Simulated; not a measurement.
Run report: Ti, single-point calculation

- system: Ti (P-1, 6 atoms in the cell)
- method: DFT PBE, scalar-relativistic, plane waves, PAW, no spin polarisation

The structure derives from an entry of the Crystallography Open Database. It belongs to a series of runs on one base structure; here: band edges of the strained film's bulk. Figures and captions count atoms from 1; the log counts them from 0 in places.

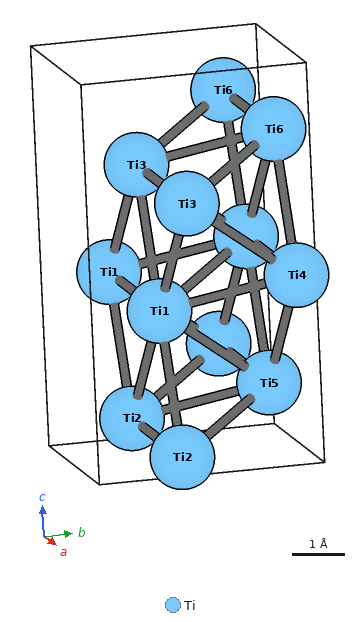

*The input geometry (ball-and-stick view of the reduced cell, repeated 2 × 1 × 1, seen slightly off an axis; atoms are numbered from 1 in the order of the input). An atom can appear more than once, as a periodic image.*

Near neighbours in the periodic cell (some may lie outside the picture): Ti has 12 Ti at 2.81 to 3.04 Å.

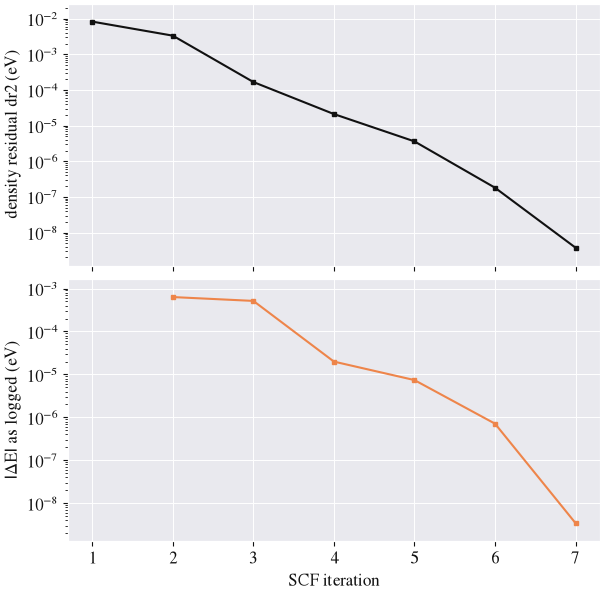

*Convergence of the self-consistent field: density residual dr2 and size of the energy change against the SCF iteration.*

The residual falls at every step.

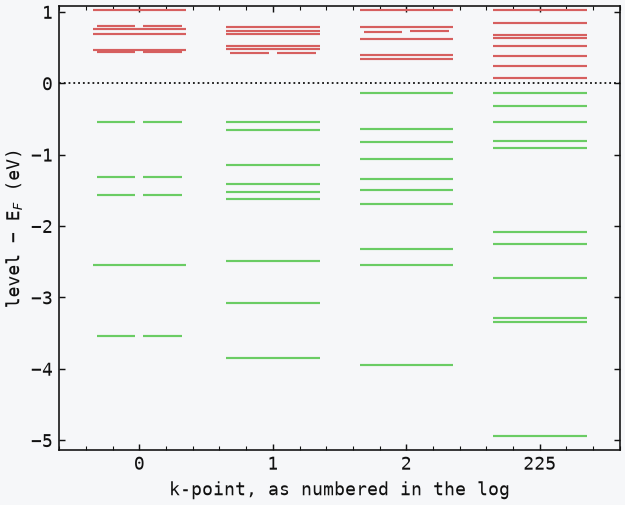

*Kohn–Sham levels near the Fermi level (dotted) at the few k-points that the log prints; levels within 0.02 eV of each other stand side by side.*

The system is metallic on the full mesh.

The input that produced these results follows, with the program's output.

Input file:
```yaml
crystal:
  lattice:
    - [5.7610605099, -1.56714e-05, -0.0101919977]
    - [-2.8805537621, 8.6415712615, -0.0214789438]
    - [-1.7007558698, 1.1017851956, 2.1666780189]
  atoms:
    - { symbol: Ti, position: [0.250452399, 0.443394866, 0.5984646032] }
    - { symbol: Ti, position: [0.250452399, 0.1100615327, 0.5984646032] }
    - { symbol: Ti, position: [0.250452399, 0.7767281994, 0.5984646032] }
    - { symbol: Ti, position: [0.749547601, 0.556605134, 0.4015353968] }
    - { symbol: Ti, position: [0.749547601, 0.2232718006, 0.4015353968] }
    - { symbol: Ti, position: [0.749547601, 0.8899384673, 0.4015353968] }
basis:
  ecutwfc: 420
kpoints:
  mp_grid: { grid: [7, 4, 16] }
hamiltonian:
  xc: pbe
scf:
  occupations: { method: gaussian, width: 0.1 }
output:
  forces: true
  stress: true
  eigenvalues: true
```

Run as:
```bash
dft run input.yaml --threads 8 --pin off --max-ram 20480MiB --backend cpu --events-out ev --progress --plain --runs-dir out
```

The program's output:
```
Engine: dft, x86_64-unknown-linux-gnu
Pseudopotentials: kind: paw
Pseudopotential: Ti, paw, valence charge 12, recommended cutoff 420 eV (normal), Ti.paw
Functional definition: PBE
  parameter kappa = 0.804
  parameter beta = 0.06672455060314922
  exchange = pbe_x(kappa = kappa, mu = beta*pi^2/3)
  correlation = pbe_c(beta = beta)
Crystal: 6 atoms, lattice volume = 107.886 Å³
Basis set: ecut = 420 eV, 2085 PW (Γ), exchange–correlation on 80×128×40 points (8 copies of the dense FFT grid, shifted against one another)
Bands: 44, of which v1, the nominal top of the filled ones, is band 36 counted from 1 (35 counted from 0)
Symmetry: 6 space group operations
Space group: P-1 (ITA 2), of the structure as read, at distance tolerance 4.8e-5 Å
k-points: 226 of 448
Non-local potential: Ti, projectors of the file, l = 0: 3, l = 1: 2, l = 2: 3, l = 3: 1
PAW form: soft (Blöchl's): semilocal exchange-correlation on the pseudo side does not see the compensation charge
PAW one-centre angular grid: Ti, 590 points (default); XC on 64 Gauss nodes
Initial density: superposition of atomic densities (neutral atoms: chi_scale 0, normalization atom), corrected by the library's trained network
Initial wavefunctions: pseudopotential atomic-orbital guess
Functional: x = pbe(κ = 0.804, μ = 0.2195149727645171), c = pbe(β = 0.06672455060314922)
SCF iter   1: F=—  HF=-14997.861815 eV  |F-HF|=—  |Δ(HF+E_count)|=         —  Δρ=4.28e-3  dr2=8.27e-3  ethr=1.77e-3  ⟨swp⟩=6.5  Hψ=39504  notcnv=0
preconditioner: auto → Kerker (q_TF=auto, 2.550 Å⁻¹)  [metal: Δε(μ)=0.003 eV  Ē_g=2.340 eV  σ=0.100 eV  W_gap=0.02  n_scr=28 (ndim 8)  ℏωp=17.5 eV  f_vac=0.000  D(μ)=7.42/eV (n_scr^D=78)]
SCF iter   2: F=—  HF=-14997.861182 eV  |F-HF|=—  |Δ(HF+E_count)|=   6.33e-4  Δρ=2.43e-3  dr2=3.34e-3  ethr=1.15e-5  ⟨swp⟩=2.0  Hψ=13672  notcnv=0  defer=1
SCF iter   3: F=—  HF=-14997.861697 eV  |F-HF|=—  |Δ(HF+E_count)|=   5.15e-4  Δρ=5.11e-4  dr2=1.67e-4  ethr=4.65e-6  ⟨swp⟩=3.0  Hψ=19678  notcnv=0  defer=1
SCF iter   4: F=—  HF=-14997.861677 eV  |F-HF|=—  |Δ(HF+E_count)|=   1.99e-5  Δρ=1.73e-4  dr2=2.11e-5  ethr=2.32e-7  ⟨swp⟩=2.0  Hψ=16481  notcnv=0  defer=3
SCF iter   5: F=—  HF=-14997.861670 eV  |F-HF|=—  |Δ(HF+E_count)|=   7.39e-6  Δρ=7.12e-5  dr2=3.61e-6  ethr=2.93e-8  ⟨swp⟩=1.0  Hψ=9829  notcnv=0  defer=3
SCF iter   6: F=—  HF=-14997.861670 eV  |F-HF|=—  |Δ(HF+E_count)|=   7.14e-7  Δρ=1.41e-5  dr2=1.81e-7  ethr=5.02e-9  ⟨swp⟩=1.9  Hψ=12175  notcnv=0  defer=3
SCF iter   7: F=-14997.861670 eV  HF=-14997.861670 eV  |F-HF|=1.53e-9  |Δ(HF+E_count)|=   3.45e-9  Δρ=1.95e-6  dr2=3.76e-9  ethr=1.39e-10  ⟨swp⟩=6.9  Hψ=31673  notcnv=0
SCF 1 converged in 7 iterations: F = -14997.861670 eV  dr2 = 3.76e-9
  greatest PAW one-centre occupation: 0.999 electrons in one spin orbital (limit 2), on the Ti atom at site 5 (counted from 0), in its partial waves of l = 0
SCF converged after 7 iterations
Free energy (F): -14997.861670 eV
Harris-Foulkes:  -14997.861670 eV  (|F-HF|=1.53e-9)
Internal energy: -14997.824167 eV  (E = F + TS)
E sigma→0 (E₀):  -14997.842919 eV
Entropy (-TS):   -0.037503 eV (-6.251 meV/atom)
Fermi energy:    12.802762 eV
--- Per-component energies (eV) ---
  E_band       = -985.531322
  E_kinetic    = 1629.157250
  E_local      = -4995.857097  (includes V_loc(G=0)·N_el)
  E_nonlocal   = 48.277655
  E_hartree    = 2043.127774
  E_xc         = -583.022710
  E_vxc        = -729.204313  (∫ρ·V_xc dr)
  E_paw        = -6284.806698  (= ΣΔE_a)
  E_vpaw       = -1024.164342  (= ΣTr[D̂ρ^β])
  E_aug_tail   = 0.000729  (compensation charges beyond the density's cutoff)
  E_ewald      = -6854.701071
  E_smearing   = -0.037503  (= −TS)
  E_closure    = -0.000000  (closes the sum)
  Σ components = -14997.861670   (vs F -14997.861670, Δ=0.00e0)
--- Forces (eV/Å), atoms counted from 1 ---
  atom   1  Ti     0.00415175     0.00664812    -0.00412437
  atom   2  Ti     0.00415175     0.00664812    -0.00412437
  atom   3  Ti     0.00415175     0.00664812    -0.00412437
  atom   4  Ti    -0.00415175    -0.00664812     0.00412437
  atom   5  Ti    -0.00415175    -0.00664812     0.00412437
  atom   6  Ti    -0.00415175    -0.00664812     0.00412437
  max |Σ_I F_I| component: 1.73e-18 eV/Å
--- Stress (GPa, compression-positive) ---
       -6.525241       1.705614       0.034938
        1.705614      -3.990079      -0.012143
        0.034938      -0.012143      -0.070561
  P = ⅓ Tr σ = -3.5286 GPa (-35.286 kbar)
--- Band table (eV; the first three rows and the last of 226) ---
  k-point 0: bands = ["-44.0262", "-43.9523", "-43.9523", "-43.9049", "-43.8821", "-43.8821", "-20.5920", "-20.4136", "-20.4136", "-20.3365", "-20.3365", "-20.2445", "-20.2445", "-20.1005", "-20.1005", "-20.0512", "-20.0512", "-20.0393", "-19.9821", "-19.9699", "-19.9559", "-19.9559", "-19.9214", "-19.9019", "6.7399", "9.2633", "9.2633", "10.2524", "11.2428", "11.2428", "11.4905", "11.4905", "12.2624", "12.2624", "13.2381", "13.2381", "13.2750", "13.4945", "13.5697", "13.6033", "13.6033", "13.8257", "13.9392", "13.9392"]
  k-point 1: bands = ["-44.0209", "-43.9597", "-43.9405", "-43.9048", "-43.8873", "-43.8795", "-20.5758", "-20.4277", "-20.4218", "-20.3347", "-20.2983", "-20.2822", "-20.2060", "-20.1064", "-20.0965", "-20.0655", "-20.0452", "-20.0424", "-20.0003", "-19.9753", "-19.9717", "-19.9652", "-19.9270", "-19.9231", "6.8902", "8.9605", "9.7258", "10.3128", "11.1822", "11.2757", "11.3987", "11.6599", "12.1493", "12.2547", "13.2258", "13.2287", "13.2843", "13.3254", "13.4984", "13.5334", "13.5958", "13.8908", "13.9406", "13.9581"]
  k-point 2: bands = ["-44.0058", "-43.9615", "-43.9262", "-43.9044", "-43.8945", "-43.8799", "-20.5305", "-20.4461", "-20.4255", "-20.3506", "-20.2749", "-20.2219", "-20.2096", "-20.1371", "-20.0819", "-20.0747", "-20.0625", "-20.0510", "-20.0386", "-20.0111", "-19.9971", "-19.9867", "-19.9779", "-19.9406", "7.3272", "8.8603", "10.2530", "10.4767", "11.1096", "11.3074", "11.4601", "11.7392", "11.9862", "12.1663", "12.6712", "13.1388", "13.2018", "13.4176", "13.5247", "13.5320", "13.5880", "13.8272", "13.9355", "13.9377"]
  k-point 225: bands = ["-43.9901", "-43.9405", "-43.9355", "-43.9260", "-43.9084", "-43.8927", "-20.4847", "-20.4216", "-20.4143", "-20.4035", "-20.3199", "-20.1776", "-20.1618", "-20.1426", "-20.0817", "-20.0727", "-20.0711", "-20.0356", "-20.0245", "-19.9951", "-19.9934", "-19.9711", "-19.9694", "-19.9325", "7.8583", "9.4562", "9.5146", "10.0781", "10.5566", "10.7154", "11.9016", "11.9926", "12.2669", "12.4825", "12.6693", "12.8818", "13.0435", "13.1855", "13.3224", "13.4339", "13.4738", "13.6506", "13.8296", "14.0048"]
```

Results in brief:

| quantity | value |
| --- | --- |
| outcome | converged |
| space group (tolerance 0.01 Å) | P-1 (2) |
| electrons treated | 72 |
| free energy | −14997.8617 eV |
| Fermi energy | 12.803 eV |
| gap on the k-point mesh | none (metallic) |
| pressure | −3.53 GPa |
| largest force (length of the vector) | 0.009 eV/Å |
| hardware | 8 threads of AMD EPYC (Zen 3), 32 GiB of memory available, shared host |
| wall time | 10 s (CPU time 74 s) |
| peak memory | 1.1 GiB |
